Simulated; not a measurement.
# ZrPbO3 (Pm-3m): a soft mode frozen in, part 2 of 2

Wanted: the energy along a soft mode of ZrPbO3 (Pm-3m) and the structure at the end.

DFT PBEsol, scalar-relativistic, plane waves, PAW; PAW set soft_1.

So far, highest frequency on the path or at a solved wavevector (cm⁻¹): step 2 (the dispersion) 834. Also lowest frequency on the path (cm⁻¹): step 2 -182.

### 5. Energy along the mode, all amplitudes (two of the runs are shown above)

An imaginary frequency means negative curvature, so the energy should fall and then rise again as anharmonic terms take over.

This step gave:

```
depth at the lowest point sampled  : 38.53 meV/atom
largest atomic shift at that point : 0.45 Å
```

The energy from the parent by largest atomic shift:

```
largest atomic shift (Å)  energy from the parent (meV/atom)
                   0.000                                  0
                   0.040                             -0.623
                   0.080                              -2.46
                   0.140                              -7.24
                   0.220                              -16.4
                   0.320                              -29.0
                   0.450                              -38.5
                   0.600                              -20.7
```

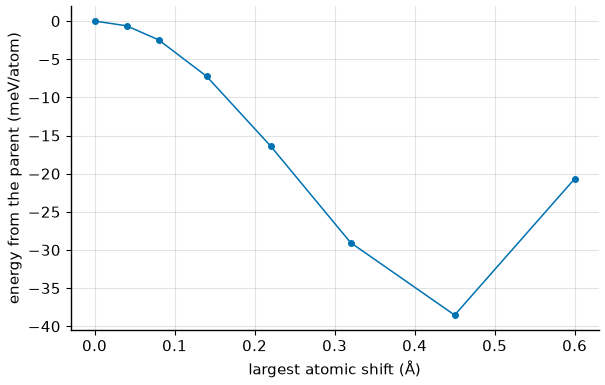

Energy from the parent, plotted against largest atomic shift.

Displacement at unit largest shift by atom:

| atom | x (Å) | y (Å) | z (Å) | size |
| --- | --- | --- | --- | --- |
| Zr1 | 0.000 | 0.000 | 0.000 | 0.000 |
| Zr2 | 0.000 | 0.000 | 0.000 | 0.000 |
| Pb3 | 0.000 | 0.000 | 0.000 | 0.000 |
| Pb4 | 0.000 | 0.000 | 0.000 | 0.000 |
| O5 | 0.000 | 0.000 | -0.707 | 0.707 |
| O6 | 0.000 | 0.000 | 0.707 | 0.707 |
| O7 | 0.707 | -0.707 | 0.000 | 1.000 |
| O8 | -0.707 | 0.707 | 0.000 | 1.000 |
| O9 | 0.000 | 0.000 | 0.707 | 0.707 |
| O10 | 0.000 | 0.000 | -0.707 | 0.707 |

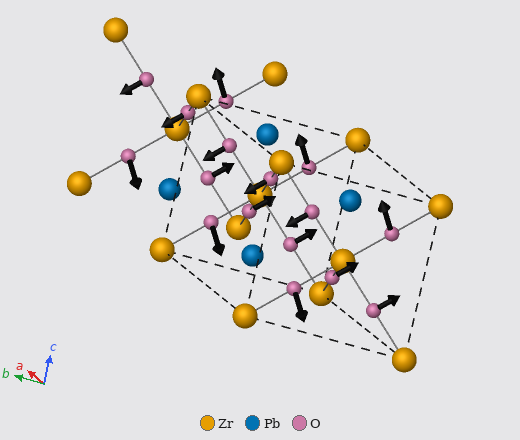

Displacement at unit largest shift as arrows, the longest 1.000 Å. 2×1×1 cells are drawn. Some periodic images of atoms are drawn too.

The lowest of the steps tried is at 0.45 Å, 38.5 meV/atom below the parent; the bottom of the well need not coincide with a step.

### 6. Relaxation from the frozen mode

Starting from the lowest point found, all atoms and the cell are let go, so that strain and other modes of the same symmetry can join in.

File input.yaml:

```yaml
crystal:
  lattice:
    - [4.1411716751, 4.1411716751, 0.0]
    - [4.1411716751, 0.0, 4.1411716751]
    - [4.1411716751, 0.0, -4.1411716751]
  atoms:
    - { symbol: Zr, position: [0.0, 0.0, 0.0] }
    - { symbol: Zr, position: [0.0, 0.5, 0.5] }
    - { symbol: Pb, position: [0.5, 0.25, 0.75] }
    - { symbol: Pb, position: [0.5, 0.75, 0.25] }
    - { symbol: O, position: [0.0, 0.2115811567, 0.2884188433] }
    - { symbol: O, position: [0.0, 0.7884188433, 0.7115811567] }
    - { symbol: O, position: [-0.0768376866, 0.3268376866, 0.8268376866] }
    - { symbol: O, position: [0.0768376866, 0.6731623134, 0.1731623134] }
    - { symbol: O, position: [0.5, 0.7884188433, 0.7115811567] }
    - { symbol: O, position: [0.5, 0.2115811567, 0.2884188433] }
kpoints:
  mp_grid: { grid: [8, 8, 8] }
hamiltonian:
  xc: pbesol
  pseudopotentials: { kind: paw, paw: { folder: soft_1 }, xc_functional: pbe }
scf:
  occupations: { method: fixed }
output:
  forces: true
  stress: true
  eigenvalues: true
relax:
  adjacent_minimum: "off"
  f_tol: 0.002
  max_steps: 120
  cell: { stress_tol: 0.03 }
```

On the command line:

```console
$ dft run input.yaml --threads 4 --pin off --max-ram 10240MiB --backend cpu --events-out ev --progress --plain --runs-dir out
```

Numbers of over 12 decimals in the logs are rounded to 6 here.

The program printed:

```text
[...]
Crystal: 10 atoms, lattice volume = 142.036 Å³
Basis set: ecut = 420 eV, 2733 PW (Γ), exchange–correlation on 80×80×80 points (8 copies of the dense FFT grid, shifted against one another)
Bands: 54, of which v1, the nominal top of the filled ones, is band 44 counted from 1 (43 counted from 0)
Symmetry: 8 space group operations
[...]
k-points: 95 of 512
[...]
SCF iter   1: F=—  HF=-35148.503230 eV  |F-HF|=—  |Δ(HF+E_count)|=         —  Δρ=5.09e-2  dr2=6.20e0  ethr=3.10e-3  ⟨swp⟩=4.9  Hψ=16645  notcnv=0  defer=681
[...]
SCF iter   9: F=-35146.528619 eV  HF=-35146.528619 eV  |F-HF|=6.84e-10  |Δ(HF+E_count)|=   2.31e-7  Δρ=3.06e-6  dr2=1.78e-8  ethr=1.14e-10  ⟨swp⟩=12.4  Hψ=29155  notcnv=0
SCF 1 converged in 9 iterations: F = -35146.528619 eV  dr2 = 1.78e-8
[...]
relax step   1: F+E_penalty+E_count = -35146.52861873 eV  Δ(F+E_penalty+E_count) = +0.000e0 eV  max|allowed force component| = 2.023e-1 eV/Å  Δτ_max = 0.0000 Å  P = -2.614 GPa  Ω = 142.036 Å³  (9 SCF iters, dr2 threshold 1.00e-7 eV, accepted)
Crystal: 10 atoms, lattice volume = 137.797 Å³
Basis set: ecut = 420 eV, 2725 PW (Γ), exchange–correlation on 80×80×80 points (8 copies of the dense FFT grid, shifted against one another)
[...]
iter 1 solved again at ethr=3.41e-5 eV; its pass at ethr=3.10e-3 eV (dr2=3.00e-2 eV) is discarded
[...]
SCF iter   7: F=-35146.571422 eV  HF=-35146.571422 eV  |F-HF|=2.94e-8  |Δ(HF+E_count)|=   8.62e-7  Δρ=9.98e-6  dr2=1.69e-7  ethr=1.14e-9  ⟨swp⟩=14.1  Hψ=31418  notcnv=0
SCF 2 converged in 7 iterations: F = -35146.571422 eV  dr2 = 1.69e-7
relax step   2: F+E_penalty+E_count = -35146.57142213 eV  Δ(F+E_penalty+E_count) = -4.280e-2 eV  max|allowed force component| = 2.240e-1 eV/Å  Δτ_max = 0.1022 Å  P = +2.289 GPa  Ω = 137.797 Å³  energy of the carried Pulay correction = +8.789e-3 eV  (7 SCF iters, dr2 threshold 1.00e-6 eV, accepted)
Crystal: 10 atoms, lattice volume = 138.824 Å³
[...]
SCF iter   6: F=-35146.599551 eV  HF=-35146.599551 eV  |F-HF|=3.38e-8  |Δ(HF+E_count)|=   1.15e-6  Δρ=1.27e-5  dr2=1.98e-7  ethr=1.14e-9  ⟨swp⟩=12.1  Hψ=34236  notcnv=0
SCF 3 converged in 6 iterations: F = -35146.599551 eV  dr2 = 1.98e-7
relax step   3: F+E_penalty+E_count = -35146.59955069 eV  Δ(F+E_penalty+E_count) = -2.813e-2 eV  max|allowed force component| = 7.588e-2 eV/Å  Δτ_max = 0.0372 Å  P = +0.865 GPa  Ω = 138.824 Å³  energy of the carried Pulay correction = +6.637e-3 eV  (6 SCF iters, dr2 threshold 1.00e-6 eV, accepted)
[...]
relax step   4: F+E_penalty+E_count = -35146.60751470 eV  Δ(F+E_penalty+E_count) = -7.964e-3 eV  max|allowed force component| = 3.397e-2 eV/Å  Δτ_max = 0.0489 Å  P = -0.651 GPa  Ω = 140.000 Å³  energy of the carried Pulay correction = +4.188e-3 eV  (7 SCF iters, dr2 threshold 1.00e-6 eV, accepted)
[...]
relax step   5: F+E_penalty+E_count = -35146.61038335 eV  Δ(F+E_penalty+E_count) = -2.869e-3 eV  max|allowed force component| = 2.098e-2 eV/Å  Δτ_max = 0.0117 Å  P = +0.296 GPa  Ω = 139.314 Å³  energy of the carried Pulay correction = +5.613e-3 eV  (6 SCF iters, dr2 threshold 1.00e-6 eV, accepted)
[...]
relax step   6: F+E_penalty+E_count = -35146.61083589 eV  Δ(F+E_penalty+E_count) = -4.525e-4 eV  max|allowed force component| = 1.853e-3 eV/Å  Δτ_max = 0.0028 Å  P = -0.015 GPa  Ω = 139.545 Å³  energy of the carried Pulay correction = +5.134e-3 eV  (5 SCF iters, dr2 threshold 1.00e-6 eV, accepted)
[...]
relax step   7: F+E_penalty+E_count = -35146.61086823 eV  Δ(F+E_penalty+E_count) = -3.234e-5 eV  max|allowed force component| = 1.392e-4 eV/Å  Δτ_max = 0.0004 Å  P = +0.000 GPa  Ω = 139.532 Å³  energy of the carried Pulay correction = +5.161e-3 eV  (5 SCF iters, dr2 threshold 5.11e-9 eV, accepted)
[...]
relax step   8: F+E_penalty+E_count = -35146.60659665 eV  Δ(F+E_penalty+E_count) = +4.272e-3 eV  max|allowed force component| = 2.523e-4 eV/Å  Δτ_max = 0.0000 Å  P = -0.064 GPa  Ω = 139.532 Å³  stress off target by 9.84e-2 GPa  SCF on the basis re-selected at this cell (its energy is not comparable with the rows above)  (7 SCF iters)
[...]
relax step   9: F+E_penalty+E_count = -35146.60672368 eV  Δ(F+E_penalty+E_count) = -1.270e-4 eV  max|allowed force component| = 2.420e-4 eV/Å  Δτ_max = 0.0002 Å  P = -0.002 GPa  Ω = 139.478 Å³  energy of the carried Pulay correction = +1.094e-4 eV  (4 SCF iters, dr2 threshold 2.42e-8 eV, accepted)
[...]
SCF iter   5: F=-35146.606611 eV  HF=-35146.606611 eV  |F-HF|=2.18e-11  |Δ(HF+E_count)|=  7.28e-12  Δρ=1.51e-7  dr2=2.78e-11  ethr=1.00e-12  ⟨swp⟩=12.0  Hψ=27924  notcnv=0
SCF 10 converged in 5 iterations: F = -35146.606611 eV  dr2 = 2.78e-11
[...]
relax step  10: F+E_penalty+E_count = -35146.60661085 eV  Δ(F+E_penalty+E_count) = +1.128e-4 eV  max|allowed force component| = 2.302e-4 eV/Å  Δτ_max = 0.0000 Å  P = -0.003 GPa  Ω = 139.478 Å³  stress off target by 4.83e-3 GPa  SCF on the basis re-selected at this cell (its energy is not comparable with the rows above)  (5 SCF iters)
[...]
SCF converged after 5 iterations
Free energy (F): -35146.606611 eV
[...]
Internal energy: -35146.606611 eV  (E = F + TS)
E sigma→0 (E₀):  -35146.606611 eV
Fermi energy:    10.339588 eV
[...]
--- Forces (eV/Å), atoms counted from 1 ---
  atom   1  Zr    -0.00000000     0.00000000     0.00000000
  atom   2  Zr    -0.00000000    -0.00000000    -0.00000000
  atom   3  Pb     0.00018265    -0.00018265     0.00000000
  atom   4  Pb    -0.00018265     0.00018265     0.00000000
  atom   5  O      0.00000000    -0.00000000    -0.00020547
  atom   6  O     -0.00000000     0.00000000     0.00020547
  atom   7  O      0.00023017    -0.00023017    -0.00000000
  atom   8  O     -0.00023017     0.00023017     0.00000000
  atom   9  O     -0.00000000     0.00000000     0.00020547
  atom  10  O      0.00000000    -0.00000000    -0.00020547
  max |Σ_I F_I| component: 6.94e-18 eV/Å
--- Stress (GPa, compression-positive) ---
       -0.002084      -0.002585       0.000000
       -0.002585      -0.002084      -0.000000
        0.000000      -0.000000      -0.004831
  P = ⅓ Tr σ = -0.0030 GPa (-0.030 kbar)
--- Band table (eV; the first three rows and the last of 95) ---
  k-point 0: bands = [... 40 lower, 9.4714, 9.4875, 9.5558, 9.6988, 13.3829, 13.6297, 13.6613, 15.9659, ... 6 higher]
  k-point 1: bands = [... 40 lower, 9.4458, 9.4601, 9.4965, 9.8470, 13.5063, 13.7726, 13.7936, 15.7189, ... 6 higher]
  k-point 2: bands = [... 40 lower, 9.2501, 9.3661, 9.4639, 9.9324, 13.7781, 14.0711, 14.1411, 14.9686, ... 6 higher]
  k-point 94: bands = [... 40 lower, 9.0212, 9.0212, 9.7959, 9.7959, 14.1499, 14.1499, 14.3629, 14.3629, ... 6 higher]
--- Relaxed structure (8 steps of the walk, 8 accepted, 2 SCFs on fresh bases) ---
  F+E_penalty+E_count = -35146.60661085 eV   max|allowed force component| = 2.302e-4 eV/Å   (the final SCF, on the basis selected at the relaxed cell)
  cell:  # Å, volume = 139.4785 Å³
    - [4.119351, 4.119351, 0.0]
    - [4.135107, -0.015757, 4.078588]
    - [4.135107, -0.015757, -4.078588]
  atoms:
    - { symbol: Zr, position: [4.188967789979189e-19, -2.0944838949895928e-19, -1.256690336993755e-19] }
    - { symbol: Zr, position: [4.336808689942018e-19, 0.500000, 0.500000] }
    - { symbol: Pb, position: [0.517795, 0.232205, 0.732205] }
    - { symbol: Pb, position: [0.482205, 0.767795, 0.267795] }
    - { symbol: O, position: [6.505213034913027e-19, 0.204041, 0.295959] }
    - { symbol: O, position: [8.673617379884035e-19, 0.795959, 0.704041] }
    - { symbol: O, position: [-0.077464, 0.327464, 0.827464] }
    - { symbol: O, position: [0.077464, 0.672536, 0.172536] }
    - { symbol: O, position: [0.5, 0.795959, 0.704041] }
    - { symbol: O, position: [0.500000, 0.204041, 0.295959] }
```

Elapsed: 1.9 min, on 4 threads of Intel Xeon Platinum 8259CL at 2.50GHz (Skylake/Cascade Lake), shared host; peak memory 0.94 GiB.

Step by step:

| step | energy less that of the first step (eV) | largest force component (eV/Å) | pressure (GPa) | volume (Å³) |
| --- | --- | --- | --- | --- |
| 1 | 0.0000 | 0.2023 | -2.61 | 142.04 |
| 2 | -0.0428 | 0.2240 | 2.29 | 137.80 |
| 3 | -0.0709 | 0.0759 | 0.86 | 138.82 |
| 4 | -0.0789 | 0.0340 | -0.65 | 140.00 |
| 5 | -0.0818 | 0.0210 | 0.30 | 139.31 |
| 6 | -0.0822 | 0.0019 | -0.02 | 139.54 |
| 7 | -0.0822 | 0.0001 | 0.00 | 139.53 |
| 8* | -0.0780 | 0.0003 | -0.06 | 139.53 |
| 9 | -0.0781 | 0.0002 | 0.00 | 139.48 |
| 10* | -0.0780 | 0.0002 | 0.00 | 139.48 |

Relaxation steps marked * repeat the geometry before them on a plane-wave basis chosen anew for their cell, so energy and pressure can jump there.

Forces are held to the 8 operations that the run works with; a distortion that breaks them can't arise in this run.

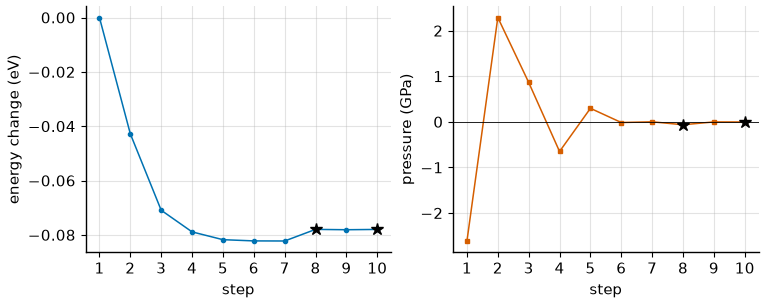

Energy and pressure along the relaxation. Stars mark steps on a basis chosen anew.

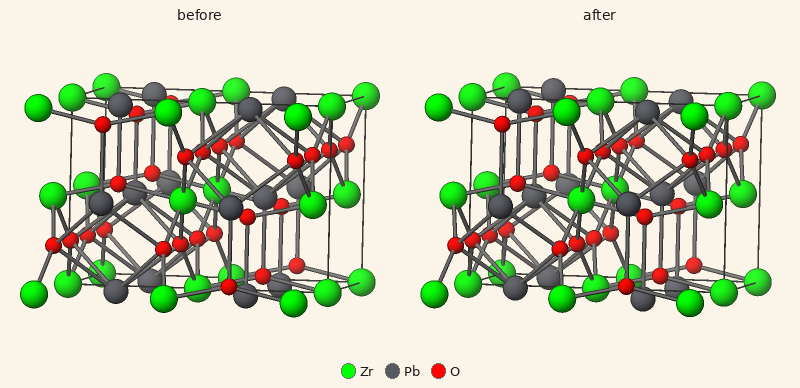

Before and after, at one scale.

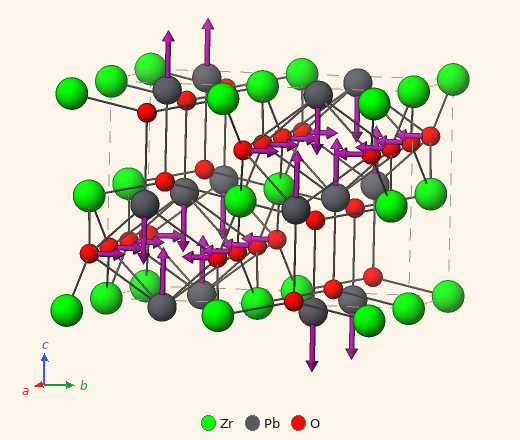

Displacements in the relaxation, exaggerated, measured against the changing cell; the longest in the cell stands for 0.10 Å. 2×1×1 conventional cells are drawn. Some periodic images of atoms are drawn too.

| conventional cell, symmetrised | before | after | change |
| --- | --- | --- | --- |
| a (Å) | 5.857 | 5.826 | -0.5 % |
| b (Å) | 8.282 | 8.157 | -1.5 % |
| c (Å) | 5.857 | 5.870 | +0.2 % |
| volume (Å³/atom) | 14.20 | 13.95 | -1.8 % |

The atoms that moved most (Å, as changes of fractional coordinates times the final cell):

```csv
atom,dx,dy,dz,length
Pb3,-0.074,0.074,0.000,0.104
Pb4,0.074,-0.074,0.000,0.104
O10,0.000,0.000,-0.062,0.062
O9,0.000,0.000,0.062,0.062
O6,0.000,0.000,0.062,0.062
O5,0.000,0.000,-0.062,0.062
```

This step gave:

| Property | Result |
| --- | --- |
| pressure | -0.003000 GPa |
| gap on the k-mesh | 2.052 eV |
| volume per atom | 13.95 Å³ |

The distorted start has space group Imma; the relaxation ends in Imma.

### 7. The new phase in its own primitive cell

The relaxed structure is symmetrised, reduced to its primitive cell and relaxed tightly, as its phonons need.

input.yaml, the sections that differ from step 6:

```yaml
crystal:
  lattice:
    - [-2.9128208233, 4.0785880279, 2.9351041941]
    - [2.9128208233, -4.0785880279, 2.9351041941]
    - [2.9128208233, 4.0785880279, -2.9351041941]
  atoms:
    - { symbol: Zr, position: [0.0, 0.0, 0.0] }
    - { symbol: Zr, position: [0.5, 0.0, 0.5] }
    - { symbol: Pb, position: [0.7322051406, 0.4822051406, 0.25] }
    - { symbol: Pb, position: [0.2677948594, 0.5177948594, 0.75] }
    - { symbol: O, position: [0.2959589692, 0.0, 0.7959589692] }
    - { symbol: O, position: [0.7040410308, 0.0, 0.2040410308] }
    - { symbol: O, position: [0.82746385, 0.07746385, 0.75] }
    - { symbol: O, position: [0.17253615, 0.92253615, 0.25] }
    - { symbol: O, position: [0.7040410308, 0.5, 0.7040410308] }
    - { symbol: O, position: [0.2959589692, 0.5, 0.2959589692] }
relax:
  adjacent_minimum: "off"
  f_tol: 0.001
  max_steps: 60
  cell: { stress_tol: 0.01 }
# kpoints, hamiltonian, scf, output: as in step 6
```

The program printed:

```text
[...]
Crystal: 10 atoms, lattice volume = 139.478 Å³
Basis set: ecut = 420 eV, 2725 PW (Γ), exchange–correlation on 80×80×80 points (8 copies of the dense FFT grid, shifted against one another)
Bands: 54, of which v1, the nominal top of the filled ones, is band 44 counted from 1 (43 counted from 0)
Symmetry: 8 space group operations
[...]
k-points: 95 of 512
[...]
- { symbol: Pb, position: [0.267795, 0.5177948594, 0.75] }
    - { symbol: O, position: [0.295959, -5.551115123125783e-17, 0.795959] }
    - { symbol: O, position: [0.704041, 5.551115123125783e-17, 0.204041] }
    - { symbol: O, position: [0.827464, 0.077464, 0.750000] }
    - { symbol: O, position: [0.17253615, 0.92253615, 0.250000] }
    - { symbol: O, position: [0.704041, 0.5, 0.704041] }
    - { symbol: O, position: [0.295959, 0.5, 0.2959589692] }
[key lines of the parts left out:]
SCF converged after 7 iterations
Free energy (F): -35146.606611 eV
Fermi energy:    10.339587 eV
P = ⅓ Tr σ = -0.0030 GPa (-0.030 kbar)
```

It took 26 s on 4 threads; peak memory 0.91 GiB; 99 s of CPU time.

Little changed from the start: no atom moved by 0.005 Å and no cell edge by 0.1 %.

Numbers from this step:

* pressure: -0.003004 GPa
* direct gap on mesh: 2.182 eV

The largest force component left is 0.33 meV/Å and the pressure is -0.003 GPa, within the tolerances set. The cell now holds 13.95 Å³/atom.

### 8. Summary of results

```
unstable mode of the parent                                                      : q = (-0.5, -0.5, -0.5), 182i cm⁻¹
depth at the lowest point sampled                                                : 38.5 meV/atom
largest atomic shift at that point                                               : 0.45 Å
space group reached (within 0.01 Å)                                              : Imma
energy gained over the parent (first relaxation, on the mesh of the frozen mode) : 46.3 meV/atom
volume per atom, phase reached                                                   : 13.9 Å³
gap on the k-mesh, phase reached                                                 : 2.05 eV
```

In words: Along this mode the structure falls into Imma, 46.3 meV/atom below the parent. At the parent's cell the well is 38.53 meV/atom deep on the steps tried, with its lowest point at a shift of 0.45 Å. Relaxing atoms and cell changes the gain by +7.80 meV/atom against the lowest step (energies at zero smearing). The modes of the phase reached were not computed on this path. Of the 4 patterns followed to their end from this parent, this one reaches the lowest energy. Each path keeps the symmetry of its pattern, so a lower phase may lie along a pattern not tried. The q mesh stands for a supercell only 8.3 Å across, so branches between the solved wavevectors are rough. Spin-orbit coupling is left out, which can matter for the heavy elements here. The PAW files were made for PBE and serve the other functionals too.

[Logs are printed without paths, hosts, clocks, repeated set-up lines and the standing remarks that a program may print on its own settings, such as how far it seeks lower states.]

[Hosts, paths, dates, database ids (printed as entryN), source tags and the programs' standing remarks are cut or masked in the printed files.]
